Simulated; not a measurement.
# Ga_Sn in SnO2 (P4_2/mnm): charge-transition levels and formation energies

Aim: at which Fermi levels does Ga_Sn in SnO2 (P4_2/mnm) change its charge? The model is a cell of 72 host atoms with 1 Sn taken out and 1 Ga put in.

Calculated with an electronic-structure code; place-levels on r2SCAN runs: charge-transition levels and formation energies with image-charge correction and potential alignment at the atomic sites; PAW set soft_1.

The experiments to compare with:

For SnO2, rutile (bulk crystal), “Study on the Photocatalytic Properties of Flower-Shaped SnO2” (2022, pmc:9565917) quotes earlier work: band gap (experimental gap quoted from earlier work) 3.6 eV [literature value quoted in passing in the paper's theory part; sample, method and …].

Most raw output is cut from this account.

### Step 1. Starting point

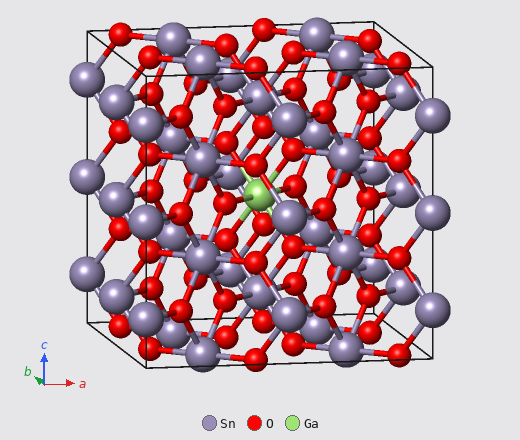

The cell as given, slightly off an axis (tin purple, oxygen red, gallium green). Some periodic images of atoms are drawn too.

The cell holds 72 atoms: 23 Sn, 48 O and 1 Ga. Cell: a = 9.516 Å, b = 9.516 Å, c = 9.602 Å, α = 90.0°, β = 90.0°, γ = 90.0°. It derives from SnO2 (space group P4_2/mnm). Nearest the centre at fractional (0.500, 0.500, 0.667): Ga68 at 0.00 Å, O71 at 2.06 Å, O18 at 2.06 Å, O28 at 2.07 Å, O45 at 2.07 Å, O34 at 2.07 Å, O51 at 2.07 Å, Sn62 at 3.20 Å.

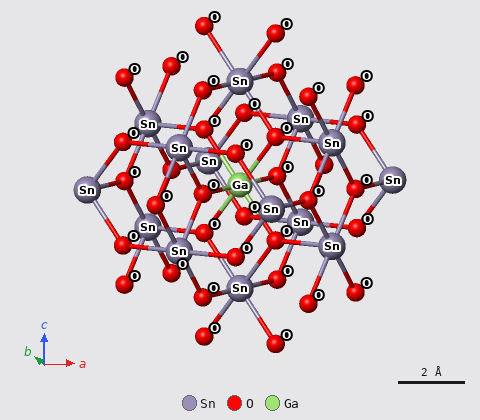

The atoms within 5 Å of the centre.

As a file:

The host's dielectric constants go in as inputs: (4.60, 4.60, 4.91) for the electrons alone, (13.48, 13.48, 10.42) with the ions, from a response run on this crystal (DFPT, PBEsol) at that run's own cell.

The cell's shortest repeat is 9.5 Å.

### Step 2. The runs of each charge state

A transition level is the Fermi level at which two charge states cost the same, so each charge needs its own total energy, at its own relaxed structure.

Each atom starts 0.05 Å or so off its site in a random direction: a symmetric start keeps its symmetry, and would miss off-centre moves and Jahn–Teller distortions. Forces are taken at one point at (¼, ¼, ¼). The cell holds 1 electron more than the neutral one, with a uniform background that keeps it neutral on the whole.

The sampling was tested on the host first: at the k-points planned (1x1x1 shifted 0.25 0.25 0.25) its energy lies 0.000 eV an atom from the dense-mesh value, under the bound of 0.02 eV set for this test; that bounds the host's error, not the defect's.

One of the inputs; charge, spin and start change from state to state.

The input, qm1.relax/input.yaml:

```yaml
crystal:
  lattice:
    - [4.75775154, 0.0, 0.0]
    - [0.0, 4.75775154, 0.0]
    - [0.0, 0.0, 3.20068146]
  atoms:
    - { symbol: Sn, position: [0.5, 0.5, 0.5] }
    - { symbol: Sn, position: [0.0, 0.0, 0.0] }
    - { symbol: O, position: [0.19405723, 0.80594277, 0.5] }
    - { symbol: O, position: [0.80594277, 0.19405723, 0.5] }
    - { symbol: O, position: [0.30594277, 0.30594277, 0.0] }
    - { symbol: O, position: [0.69405723, 0.69405723, 0.0] }
  supercell: [2, 2, 3]
  defects: [{ substitution: { at: 67, symbol: Ga } }]
total_charge: -1
basis:
  ecutwfc: 500
  xc_grid: 2
hamiltonian:
  xc: r2scan
  pseudopotentials: { kind: paw, paw: { folder: soft_1 } }
kpoints:
  mp_grid: { grid: [1, 1, 1], shift: [0.25, 0.25, 0.25] }
scf:
  occupations: { method: fixed }
  max_iter: 80
output:
  forces: true
  charged_corrections: { epsilon: [4.6, 4.6, 4.91], static_epsilon: [13.48, 13.48, 10.42] }
relax:
  f_tol: 0.02
  max_steps: 80
  random_displacement: { amplitude: 0.05, seed: 8776 }
checkpoint:
  write: "../qm1.relax.run"
  compress: false
  write_wavefunctions: true
  write_every: 100000
```

Started as:

```
dft run input.yaml --threads 8 --pin off --max-ram 15073MiB --backend cpu --events-out ev --progress --plain --runs-dir out
```

The relaxed structure is kept and the sampling changed to a 2×2×2 shifted mesh.

The run of this state that the levels use, under r2SCAN:

The input, qm1.point/input.yaml:

```yaml
crystal:
  checkpoint: "../qm1.relax.run"
  host: checkpoint
total_charge: -1
basis:
  ecutwfc: 500
  xc_grid: 2
hamiltonian:
  xc: r2scan
  pseudopotentials: { kind: paw, paw: { folder: soft_1 } }
kpoints:
  mp_grid: { grid: [2, 2, 2], shift: [0.5, 0.5, 0.5] }
scf:
  occupations: { method: fermi_dirac, width: 0.01 }
  max_iter: 80
output:
  forces: true
  eigenvalues: true
  charged_corrections:
    epsilon: [4.6, 4.6, 4.91]
    static_epsilon: [13.48, 13.48, 10.42]
    defect_position: [0.5, 0.5, 0.666667]
  eigenstates: { localisation: true }
  populations: true
  band_densities: [{ bands: [v1, v1] }, { bands: [c1, c1] }]
  write_density: true
  write_potential: true
  volumetric_format: npy
  elf: true
checkpoint:
  read: "../qm1.relax.run"
  write: "../qm1.point.run"
  compress: false
  write_wavefunctions: false
  write_every: 100000
```

Relaxations under r2SCAN at one point at (¼, ¼, ¼); times on 8 threads of Arm Neoverse V2, shared host:

| charge | moment (μB) | occupations | outcome | steps | largest displacement against the far atoms (Å) | time |
| --- | --- | --- | --- | --- | --- | --- |
| −1 | 0 | fixed | converged | 4 | 0.05 | 72 s |
| 0 | 1 | fixed | converged | 5 | 0.06 | 3.6 min |
| +1 | 0 | fixed | converged | 4 | 0.06 | 87 s |
| +1 | 2 | fixed | converged | 6 | 0.06 | 4.6 min |

Single points under r2SCAN at a 2×2×2 shifted mesh; times on 8 threads of Arm Neoverse V2, shared host:

| charge | moment (μB) | occupations | outcome | time |
| --- | --- | --- | --- | --- |
| −1 | 0 | fermi-dirac | converged | 87 s |
| 0 | 1 | fermi-dirac | converged | 3.9 min |
| +1 | 0 | fermi-dirac | converged | 97 s |
| +1 | 2 | fermi-dirac | converged | 3.8 min |

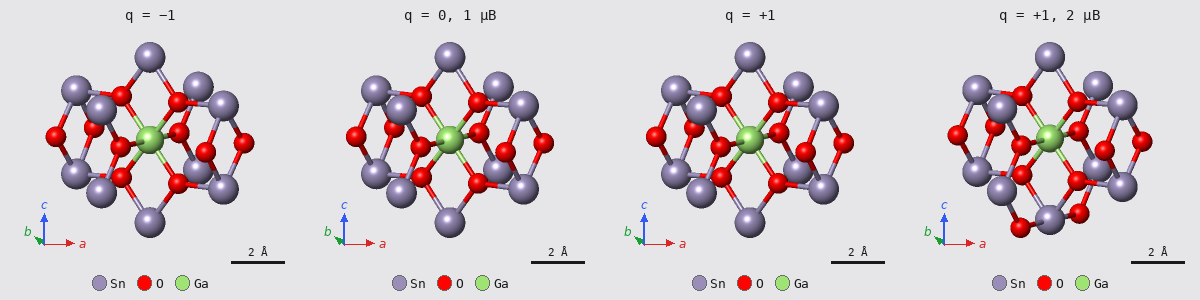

The structures near the centre after relaxation with r2SCAN, by charge.

Distances (Å) from Ga68 to the nearest atoms after relaxation with r2SCAN:

| charge | moment (μB) | 1. | 2. | 3. | 4. | 5. | 6. |
| --- | --- | --- | --- | --- | --- | --- | --- |
| −1 | 0 | O 2.02 | O 2.02 | O 2.02 | O 2.02 | O 2.02 | O 2.02 |
| 0 | 1 | O 2.01 | O 2.01 | O 2.01 | O 2.01 | O 2.01 | O 2.01 |
| +1 | 0 | O 2.01 | O 2.01 | O 2.01 | O 2.01 | O 2.01 | O 2.01 |
| +1 | 2 | O 2.00 | O 2.00 | O 2.00 | O 2.00 | O 2.00 | O 2.00 |

### Step 3. Levels against the band edges, r2SCAN

A charged cell interacts with its images and the background, and its potential has another zero than the host's. place-levels removes the first by a point-charge model, screened by the static dielectric constant since the ions have relaxed around the charge, and the second by comparing potentials at atoms far from the defect.

The host is a run of the defect-free crystal in the same cutoffs, grids and k-points, so that basis and sampling errors cancel in part in the differences. The host is run in a cell of 6 atoms on a matching mesh. Its band edges are searched through the zone by a band path, so the gap is smaller than, or equal to, that on the mesh. Chemical potentials are energies per atom of Sn (alpha-Sn (diamond)) and Ga (alpha-Ga (Cmce)), run with the same functional and cutoff.

The input, levels.point.yaml:

```yaml
host:
  run: host.point.run
states: [qm1.point.run, q0_M1.point.run, qp1.point.run, qp1_M2.point.run]
geometry_from:
  qm1.point.run: qm1.relax.run
  q0_M1.point.run: q0_M1.relax.run
  qp1.point.run: qp1.relax.run
  qp1_M2.point.run: qp1_M2.relax.run
  host.point.run: host.relax.run
chemical_potentials:
  Sn:
    energy: -6038.703821
    dataset: <sha256 of the dataset>
  Ga:
    energy: -3790.270342
    dataset: <sha256 of the dataset>
epsilon: [4.6, 4.6, 4.91]
static_epsilon: [13.48, 13.48, 10.42]
vertical:
  - { from: qm1.point.run, to: qm1.point_neutral.run }
  - { from: qp1.point.run, to: qp1.point_neutral.run }
  - { from: qp1_M2.point.run, to: qp1_M2.point_neutral.run }
```

Started as:

```
dft place-levels levels.point.yaml -- --threads 8 --pin off --max-ram 15073MiB
```

It took 0.48 s on 8 threads of Arm Neoverse V2, shared host.

Levels between the charges placed, in eV above the valence top:

|  | gap (eV) | (+1/0) | (0/−1) |
| --- | --- | --- | --- |
| r2SCAN | 1.80 | 0.00 | 0.11 |

Corrections by state:

| charge | moment (μB) | image terms and alignment (eV) | band filling (eV) | ε used | over the lowest of its charge, as the program ranks them, band filling apart (eV) |
| --- | --- | --- | --- | --- | --- |
| +1 | 0.0 | -0.136 | -0.236 | principal values (10.42, 13.48, 13.48) | 0.000 |
| 0 | 1.0 | 0.000 | - | - | 0.000 |
| −1 | 0.0 | 0.321 | - | principal values (10.42, 13.48, 13.48) | 0.000 |
| +1 | 2.0 | -0.117 | - | principal values (10.42, 13.48, 13.48) | 0.129 |

The charged structures listed were also run neutral, and place-levels reads from each pair, by the potential or the spins, how wide the charge is by which they differ; that can be the carrier of either run.

| charge | rms radius (Å) | spread where it is widest against the cell (Å) | wide from (Å) | reading |
| --- | --- | --- | --- | --- |
| +1 | 7.8 | 4.60 | 1.65 | wide |
| −1 | 4.6 | 2.71 | 1.65 | wide |

The neutral runs of these pairs need not share the spin of the lowest neutral state, and very wide values only mean spread over the cell.

From the program's caveats on the states, each cut to its opening words:

- charge +1: it parts from the run at its places by a charge that spreads by about 4.6 Å along one vector (1.6 Å or more is wide), by its potential at epsilon [4.6, 4.6, [...]
- charge +1: a band-filling correction moves a carrier to the host's band edge, which changes its energy by -0.236 eV
- charge 0 (1 μB), +1 (2 μB): flagged: stability check not made
- charge −1: it parts from the run at its places by a charge that spreads by about 2.7 Å along one vector (1.6 Å or more is wide), by its potential at epsilon [4.6, 4.6, [...]
- charge −1: its displacements don't fall off away from the defect: farther atoms stand 0.01 Å off the host's places
- charge +1 (2 μB): it parts from the run at its places by a charge that spreads by about 3.2 Å along one vector (1.7 Å or more is wide), by its potential at epsilon [4.6, 4.6, [...]
- charge +1 (2 μB): its moments are held at its close (magnetization.spin_locking), by a field of 0.011 eV a Bohr magneton, and its energy and levels are of the state that this [...]

The host's formation energy from the elements is -1.867 eV per atom; it sets how far the chemical potentials can move.

Limit set by the element alone; other compounds of these elements are not counted. Chemical potentials from the elements' reference states: O 0.00 eV, Sn -5.60 eV, Ga 0.00 eV. Formation energies (O-rich), with the Fermi level at the valence top and at the conduction bottom (gap 1.80 eV):

| charge | at valence top (eV) | at conduction bottom (eV) | correction included (eV) |
| --- | --- | --- | --- |
| +1 | -3.65 | -1.85 | -0.37 |
| 0 | -3.65 | -3.65 | 0.00 |
| −1 | -3.54 | -5.34 | 0.32 |

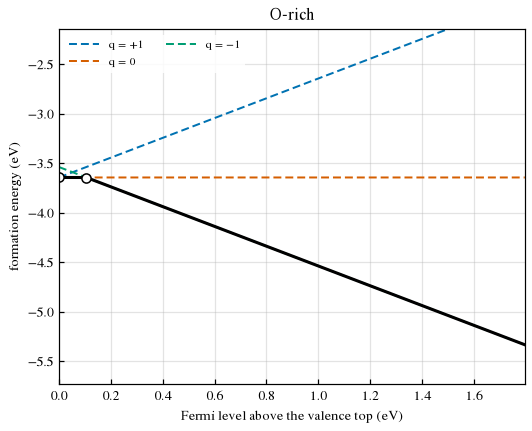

Formation energy against Fermi level; the thick line follows the lowest charge state and circles mark the transition levels.

Limit set by the element alone; other compounds of these elements are not counted. Chemical potentials from the elements' reference states: Sn 0.00 eV, O -2.80 eV, Ga 0.00 eV. Formation energies (Sn-rich), with the Fermi level at the valence top and at the conduction bottom (gap 1.80 eV):

| charge | at valence top (eV) | at conduction bottom (eV) | correction included (eV) |
| --- | --- | --- | --- |
| +1 | 1.95 | 3.75 | -0.37 |
| 0 | 1.95 | 1.95 | 0.00 |
| −1 | 2.06 | 0.27 | 0.32 |

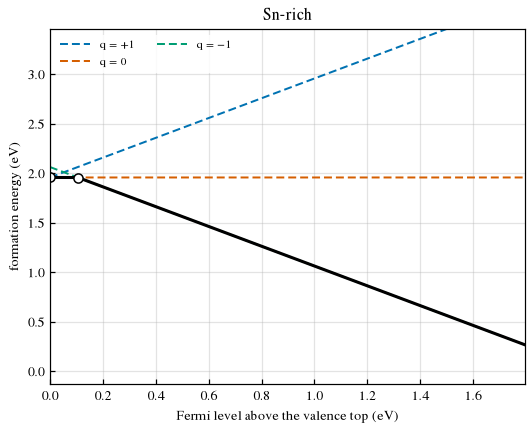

Formation energy against Fermi level; the thick line follows the lowest charge state and circles mark the transition levels.

The charge transition levels (eV, zero at the valence-band top of the host):

|  | conduction bottom | valence top |
| --- | --- | --- |
| Ga_Sn | 1.80 | 0.00 |

|  | level | energy (eV) |
| --- | --- | --- |
| Ga_Sn | (+1/0) | 0.00 |
| Ga_Sn | (0/−1) | 0.11 |

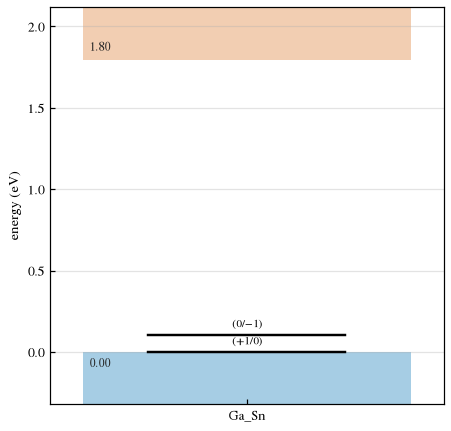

Charge transition levels. Shaded: valence and conduction bands.

### Step 4. Effect of the sampling

The relaxations' own energies give the levels at their sampling, for comparison.

The input, levels.relax_mesh.yaml:

```yaml
host:
  run: host.relax.run
states: [qm1.relax.run, q0_M1.relax.run, qp1.relax.run, qp1_M2.relax.run]
chemical_potentials:
  Sn:
    energy: -6038.703821
    dataset: <sha256 of the dataset>
  Ga:
    energy: -3790.270342
    dataset: <sha256 of the dataset>
```

Started as:

```
dft place-levels levels.relax_mesh.yaml -- --threads 8 --pin off --max-ram 15073MiB
```

It took 0.13 s on 8 threads.

Levels between neighbouring charges, in eV above the valence top:

|  | gap (eV) | (+1/0) | (0/−1) |
| --- | --- | --- | --- |
| one point at (¼, ¼, ¼) | 1.80 | 0.00 | 0.11 |
| a 2×2×2 shifted mesh | 1.80 | 0.00 | 0.11 |

Going from one point at (¼, ¼, ¼) to a 2×2×2 shifted mesh moves the levels that carry no band-filling term by up to 0.00 eV and formation energies against the elements by up to 0.00 eV; band-filling terms, which differ between samplings, are in these energies.

### Step 5. What came out

| Property | Result |
| --- | --- |
| gap of the host | 1.80 eV (r2SCAN) |
| level (plus 1/0) | 0.00 eV above the valence top (-0.24 eV above the valence top without the band-filling term) |
| level (0/minus 1) | 0.11 eV above the valence top |
| lowest of the charges placed, just above the valence top (0.02 eV) | 0 |
| lowest of the charges placed, just below the conduction bottom (0.02 eV) | −1 |
| lowest formation energy at mid-gap of the charges run, O-rich | -4.44 eV |
| lowest formation energy at mid-gap of the charges run, Sn-rich | 1.16 eV |

**Reading.** Of the charges placed (−1, 0 and +1), the lowest changes at 0.11 eV (0/−1) above the valence top, in a gap of 1.80 eV. (0/−1) lies nearer to a band edge than the share of the finite-size correction in it (0.32 eV), and that correction holds for a localised charge alone. (0/−1) lies 0.11 eV from a band edge, less than the doubt on such levels. Charges below −1 were not placed, so these runs say nothing of levels that involve them. States placed: +1 at 0 μB and 2 μB; 0 at 1 μB; −1 at 0 μB. Other spin states or structures, where not listed, weren't placed. The program finds carriers beyond a band edge of the host and adds a band-filling term at charge +1 (-0.24 eV); steps to such a charge show no bound level, and a defect level inside a band would be read the same way. Ga is taken at its element; compounds, which aren't counted here, bound the chemical potentials and would shift these formation energies. The lowest formation energy (O-rich) is negative across the gap, so the defect would form by itself: these chemical potentials lie beyond what competing compounds allow, or the host is unstable against it. Going from one point at (¼, ¼, ¼) to a 2×2×2 shifted mesh moves the levels that carry no band-filling term by up to 0.00 eV and formation energies against the elements by up to 0.00 eV; band-filling terms, which differ between samplings, are in these energies. Limits: r2SCAN makes the gap too small and tends to spread out bound carriers; where a gas molecule sets a chemical potential or the host's formation energy, its binding is uncorrected; spin–orbit coupling, which can matter with heavy atoms, is left out.

Computed beside measured:

```
                             quantity  measured           r2SCAN
band gap (least gap of the host) (eV)       3.6  1.80 (-1.80 eV)
```

Measured values from pmc:9565917 (2022).

Verdict: The band gap is off by -1.80 eV. Local and semilocal functionals usually give gaps below the measured ones. Spin-orbit coupling, left out here, can change the gap with such heavy elements. Zero-point and thermal motion shift the measured gap.

[Logs are printed without paths, hosts, clocks, repeated set-up lines and the standing remarks that a program may print on its own settings, such as how far it seeks lower states.]

[Hosts, paths, dates, database ids (printed as entryN), source tags and the programs' standing remarks are cut or masked in the printed files.]

[Where a table of states has a column of steps, it counts the stored structures, which are thinned; the runs took as many ionic steps or more.]

[A defect's name tells the site on which it was built; relaxed atoms can leave that site.]

[For some hosts the program warned that the k-mesh of the response run may be too coarse for force constants and the static dielectric constant; such warnings are not shown here.]
